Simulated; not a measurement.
# Pt_Zn (0) in a 72-atom cell of ZnO (P6_3mc), part 2 of 2

How does the lattice of ZnO (P6_3mc) respond to Pt_Zn at charge 0, and which states lie at the filling edge? The model is a cell of 72 host atoms with 1 Zn taken out and 1 Pt put in.

Plane-wave PAW DFT, r2SCAN; relaxation and single points of a defect supercell.

So far: The starting structure; Relaxation, r2SCAN.

## Step 2: Relaxation, r2SCAN (continued)

Level of this step: plane-wave PAW DFT, r2SCAN; relaxation of all atoms of a defect supercell; PAW set soft_1.

The steps of the relaxation:

```tsv
step	energy less that of the first step (eV)	largest force component (eV/Å)
1	0.0000	3.8170
2	-1.8488	1.3982
3	-2.7399	0.7677
4	-2.9555	0.8164
5	-3.1540	0.7183
6	-3.2776	0.5888
7	-3.2646	0.7529
8	-3.3490	0.2252
9	-3.3586	0.0845
10	-3.3603	0.1492
11	-3.3620	0.0129
12	-3.3620	0.0128
```

Relaxation step 7 was tried and not accepted.

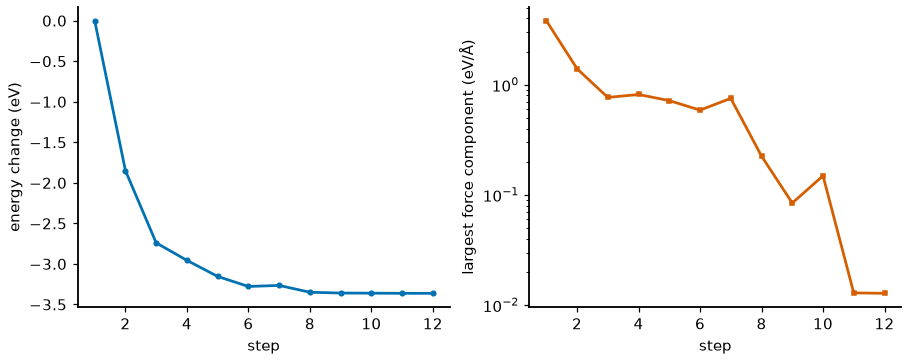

Energy and largest force along the relaxation.

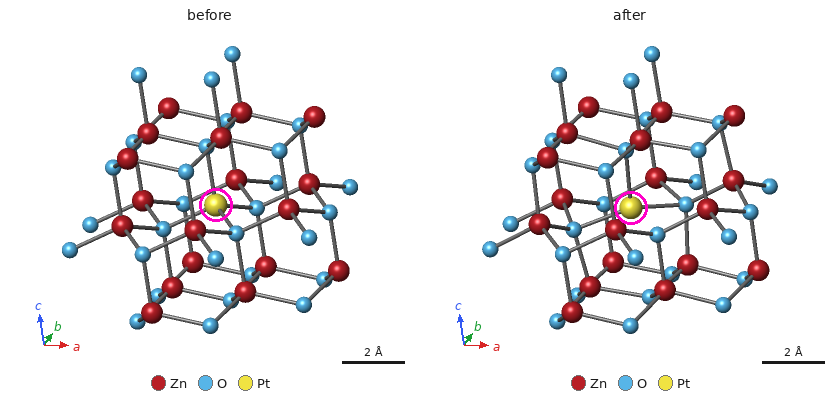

Before and after: the atoms that start within 5 Å of the centre. Pt38, which moves most, is ringed if it is among them.

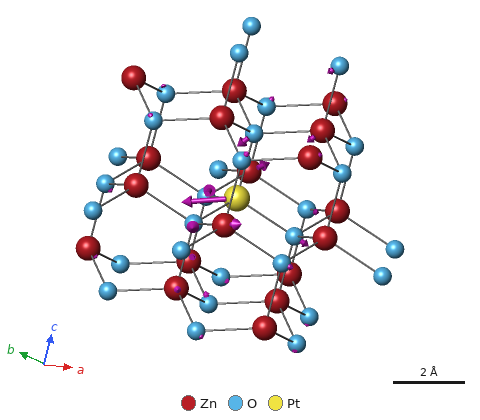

Displacements in the relaxation from the typed sites near the centre, exaggerated, the mean shift taken out; the longest in the cell stands for 0.65 Å.

The atoms that moved most (Å, from the sites as typed, ahead of the random displacement, the mean shift of all atoms taken out):

```tsv
atom	dx	dy	dz	length
Pt38	-0.527	0.309	-0.226	0.651
O43	0.179	0.282	0.026	0.335
O11	-0.150	-0.294	0.029	0.331
Zn70	0.196	0.045	0.088	0.220
Zn6	0.060	-0.191	0.089	0.219
O40	-0.109	0.061	-0.167	0.209
O35	0.118	-0.068	-0.048	0.144
Zn37	-0.073	0.042	-0.112	0.140
```

The largest force component ends at 0.0128 eV/Å, within the tolerance of 0.02 eV/Å. The energy fell by 3.36 eV, counted from the randomly displaced start.

Neighbours of Pt38 at the end:

```tsv
atom	distance (Å)
O43	2.008
O11	2.009
O40	2.094
O35	2.653
Zn46	2.748
Zn14	2.750
Zn41	2.927
Zn9	2.930
O36	2.984
```

## Step 3: Single point

Defect states can disperse in a cell of this size, so the energy is taken again at a 2×2×2 shifted mesh, on the relaxed structure. This run also reports how far each state near the gap is spread.

The sampling is now a 2×2×2 shifted mesh.

File q0.point/input.yaml:

```yaml
crystal:
  checkpoint: "../q0.relax_smeared.run"
  host: checkpoint
basis:
  ecutwfc: 500
  xc_grid: 2
hamiltonian:
  xc: r2scan
  pseudopotentials: { kind: paw, paw: { folder: soft_1 } }
kpoints:
  mp_grid: { grid: [2, 2, 2], shift: [0.5, 0.5, 0.5] }
scf:
  occupations: { method: fermi_dirac, width: 0.01 }
  max_iter: 80
output:
  forces: true
  eigenvalues: true
  charged_corrections:
    epsilon: [5.3, 5.3, 5.34]
    static_epsilon: [10.07, 10.07, 10.93]
    defect_position: [0.444444, 0.555556, 0.500209]
  eigenstates: { localisation: true }
  populations: true
  band_densities: [{ bands: [v1, v1] }, { bands: [c1, c1] }]
  write_density: true
  write_potential: true
  volumetric_format: npy
checkpoint:
  read: "../q0.relax_smeared.run"
  write: "../q0.point.run"
  compress: false
  write_wavefunctions: false
  write_every: 100000
```

Command:

```sh
$ dft run input.yaml --threads 4 --pin off --max-ram 15073MiB --backend cpu --events-out ev --progress --plain --runs-dir out
```

Numbers of over 12 decimals in the logs are rounded to 6 here.

The log of the run:

```text
[...]
crystal.checkpoint: the structure is that of <dir>, a `relax` run, at its step 12: its result, under r2scan at a charge of 0 e; 72 atoms read, 0 with a starting moment; crystal.structure_sha256 for this input is
[...]
Crystal: 72 atoms, lattice volume = 850.248 Å³
Basis set: ecut = 500 eV, 21561 PW (Γ), exchange–correlation on 144×144×160 points (8 copies of the dense FFT grid, shifted against one another)
Bands: 399, of which v1, the nominal top of the filled ones, is band 327 counted from 1 (326 counted from 0)
Symmetry: 1 space group operations
[...]
k-points: 4 of 8 (time reversal used)
[...]
SCF iter   7: F=-149424.573576 eV  HF=-149424.573576 eV  |F-HF|=1.60e-8  |Δ(HF+E_count)|=   2.15e-7  Δρ=3.19e-6  dr2=6.63e-8  dr2_τ=5.14e-9  ethr=1.53e-11  ⟨swp⟩=7.0  Hψ=10944  notcnv=0
SCF 1 converged in 7 iterations: F = -149424.573576 eV  dr2 = 6.63e-8
[...]
SCF converged after 7 iterations
Free energy (F): -149424.573576 eV
[...]
Internal energy: -149424.573576 eV  (E = F + TS)
E sigma→0 (E₀):  -149424.573576 eV
Fermi energy:    8.228552 eV
[...]
--- Forces (eV/Å), atoms counted from 1 ---
  atom   1  Zn    -0.00881079     0.00543105     0.00321330
  atom   2  Zn     0.00955907    -0.00579707     0.00526347
  [... 8 atoms left out ...]
  atom  11  O      0.01556146     0.06037498    -0.01702217
  [... 1 atom left out ...]
  atom  13  Zn    -0.00376573     0.00596726    -0.00253304
  [... 19 atoms left out ...]
  atom  33  Zn    -0.01182843     0.00669732     0.01550918
  [... 1 atom left out ...]
  atom  35  O      0.01573232    -0.00988973    -0.01248606
  atom  36  O      0.00026386    -0.00008138     0.00629161
  atom  37  Zn    -0.01163376     0.00671191    -0.00239106
  atom  38  Pt     0.01191427    -0.02601125    -0.00564163
  [... 1 atom left out ...]
  atom  40  O      0.00236069     0.00004899     0.01163872
  [... 2 atoms left out ...]
  atom  43  O     -0.03623482    -0.03261955    -0.01936812
  [... 1 atom left out ...]
  atom  45  Zn    -0.00482245     0.00152500    -0.00154814
  [... 27 atoms left out ...]
  max |Σ_I F_I| component: 5.75e-3 eV/Å
--- Band table (eV) ---
[...]
[... further k-points left out ...]
--- Löwdin populations: 72 sites ---
  site symbol       q [e]
     0     Zn     10.5166
     1     Zn     10.5171
  [... 8 atoms left out ...]
    10      O      7.1370
  [... 1 atom left out ...]
    12     Zn     10.5154
  [... 19 atoms left out ...]
    32     Zn     10.5168
  [... 1 atom left out ...]
    34      O      7.2910
    35      O      7.2744
    36     Zn     10.5188
    37     Pt     17.3108
  [... 1 atom left out ...]
    39      O      7.0854
  [... 2 atoms left out ...]
    42      O      7.1364
  [... 1 atom left out ...]
    44     Zn     10.5154
  [... 27 atoms left out ...]
  spilling = 0.009037 (of n_electrons = 654.000000)
--- Band densities, each state counted as filled ---
  window                                       electrons  max residual (eV)  cut levels
  bands: [v1, v1]                               2.000000             1.2e-9           0
  bands: [c1, c1]                               2.000000             6.4e-5           0
```

Wall time 3.7 min (4 threads of Arm Neoverse V1, shared host); peak memory 7.4 GiB.

Reading the cycles: dr2 is the Hartree energy of the density residual (eV), the measure of convergence; HF is the Harris–Foulkes estimate of the energy, which meets the free energy F at convergence.

Under r2SCAN at a 2×2×2 shifted mesh the largest force component on this structure is 0.06 eV/Å.

From eigenstates.tsv, first k-point; energies on the run's zero. The participation number counts the atoms that a state is spread over, of 72; bands count from 0.

```tsv
spin	band	energy (eV)	occupation	participation	largest share on	share
both	321	6.843	2.00	44.8	Pt38	0.08
both	322	6.875	2.00	55.6	Pt38	0.04
both	323	7.020	2.00	4.3	Pt38	0.46
both	324	7.515	2.00	3.3	Pt38	0.52
both	325	7.701	2.00	3.1	Pt38	0.54
both	326	7.856	2.00	3.8	Pt38	0.46
both	327	8.619	0.00	4.6	Pt38	0.44
both	328	9.906	0.00	64.1	Pt38	0.05
both	329	10.643	0.00	60.0	Zn58	0.03
both	330	10.710	0.00	56.2	Pt38	0.03
both	331	11.021	0.00	61.7	Pt38	0.04
```

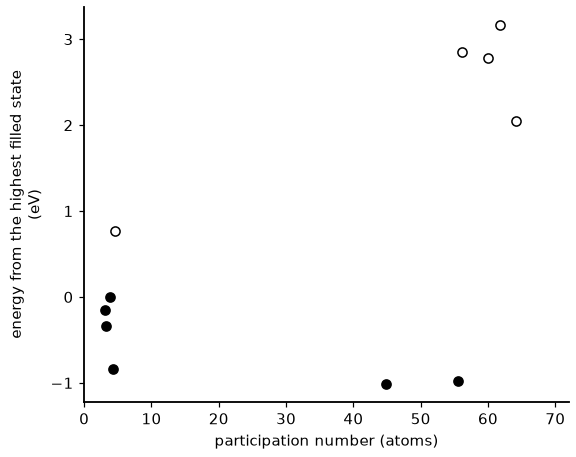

States next to the filling edge at the first k-point: energy against spread. Filled marks are occupied, open marks empty.

Under r2SCAN at the first k-point of a 2×2×2 shifted mesh, the highest filled state is spread over 4 of 72 atoms, and the lowest empty one, 0.76 eV above it, is spread over 5 of 72 atoms.

Valence electrons by atom (Löwdin), nearest atoms first, with the excess over far atoms of the same element, which can also hold differences between inequivalent host sites (the log counts sites from 0):

```tsv
atom	distance from the centre (Å)	electrons	excess
Pt38	0.65	17.311	-
O40	1.81	7.085	-0.230
O35	2.11	7.291	-0.025
O11	2.24	7.137	-0.179
O43	2.24	7.136	-0.179
Zn37	3.06	10.519	0.001
O36	3.16	7.274	-0.041
Zn33	3.19	10.517	-0.001
```

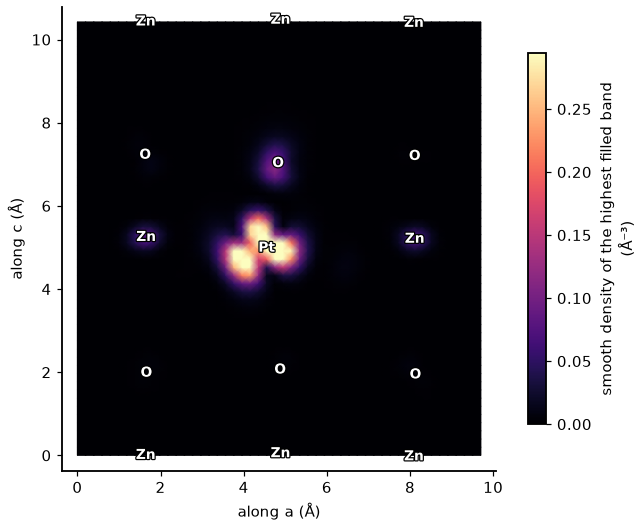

Smooth density of the highest filled band in the ac plane at fractional y = 0.556, through the centre, with atoms of Zn and O and Pt within 0.45 Å of it.

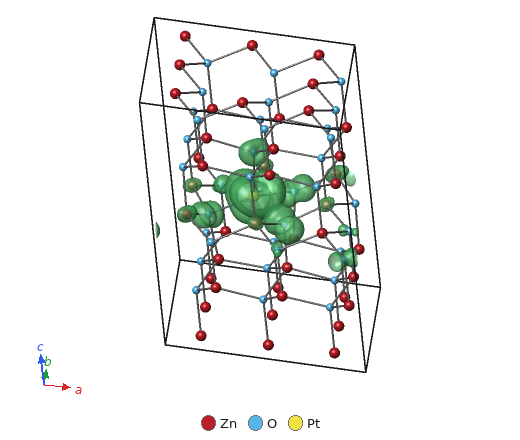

Surface of smooth density of the highest filled band = 0.029 Å⁻³, which holds about 70 % of the integral of its size.

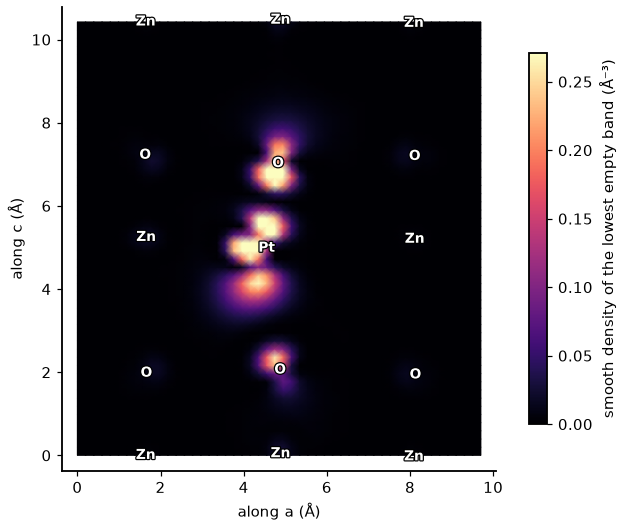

Smooth density of the lowest empty band in the ac plane at fractional y = 0.556, through the centre, with atoms of Zn and O and Pt within 0.45 Å of it.

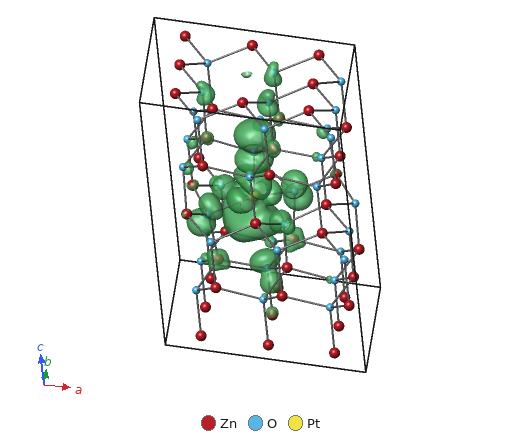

Surface of smooth density of the lowest empty band = 0.013 Å⁻³, which holds about 70 % of the integral of its size.

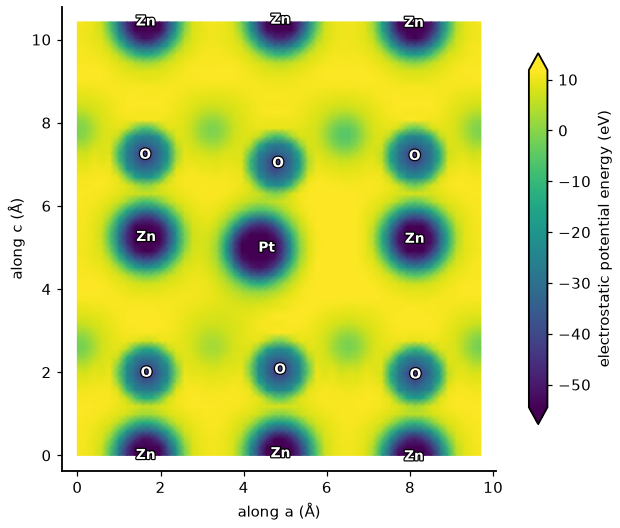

Electrostatic potential energy in the ac plane at fractional y = 0.556, through the centre, with atoms of Zn and O and Pt within 0.45 Å of it. With pseudopotentials it is smooth inside the atoms' cores, unlike the true potential.

From the caveats of place-levels on the r2SCAN run of this state at a 2×2×2 shifted mesh, each cut to its opening words:

- charge 0: its displacements don't fall off away from the defect: farther atoms stand 0.023 Å off the host's places

## Step 4: What came out

| Quantity | Value |
| --- | --- |
| charge | 0 |
| total moment | none, the run has no spin polarisation |
| energy over the lowest state of this charge, uncorrected | 0.27 eV |
| energy gained in the first finished relaxation of this state as set up | 3.36 eV, from the randomly displaced start |
| largest displacement from the ideal sites | 0.65 Å |
| neighbours of Pt38 | O 2.01, O 2.01, O 2.09, O 2.65, Zn 2.75, Zn 2.75 Å |
| move of Pt38 off its site | 0.65 Å |
| highest filled state at the first k-point | spread over 4 of 72 atoms |
| lowest empty state at the first k-point | 0.76 eV above it, spread over 5 of 72 atoms |

In words: At charge 0 the cell relaxes by 3.36 eV from its start (a figure that depends in part on that start) in its first finished relaxation; after the last one (r2SCAN) atoms stand up to 0.65 Å from the ideal sites; at the first k-point the highest filled state is spread over 4 of 72 atoms and the lowest empty one lies 0.76 eV above it. place-levels (r2SCAN) holds charge 0 at 2 μB (lowest) and 0 μB (0.27 eV over the lowest), and puts (+1/0) at 0.44 eV and (0/−1) at 1.54 eV above the valence top, with a gap of 1.23 eV. Another run of this charge, with another spin or start, lies 0.27 eV lower under r2SCAN at a 2×2×2 shifted mesh, so this is not the ground state. The energy fell by 3.362 eV from the randomly displaced start; against the sites as typed, Pt38 ends farthest off, by 0.65 Å, once the mean shift is taken out. Pt38 ends 0.65 Å from where it was put, so the defect's name tells the start alone. Fixed occupations did not converge here, and a width of 0.01 eV did. What this leaves open: r2SCAN makes the gap too small and tends to spread out bound carriers; spin–orbit coupling, which can matter with heavy atoms, is left out.

[Logs are printed without paths, hosts, clocks, repeated set-up lines and the standing remarks that a program may print on its own settings, such as how far it seeks lower states.]

[Hosts, paths, dates, database ids (printed as entryN), source tags and the programs' standing remarks are cut or masked in the printed files.]

[A defect's name tells the site on which it was built; relaxed atoms can leave that site.]

[For some hosts the program warned that the k-mesh of the response run may be too coarse for force constants and the static dielectric constant; such warnings are not shown here.]
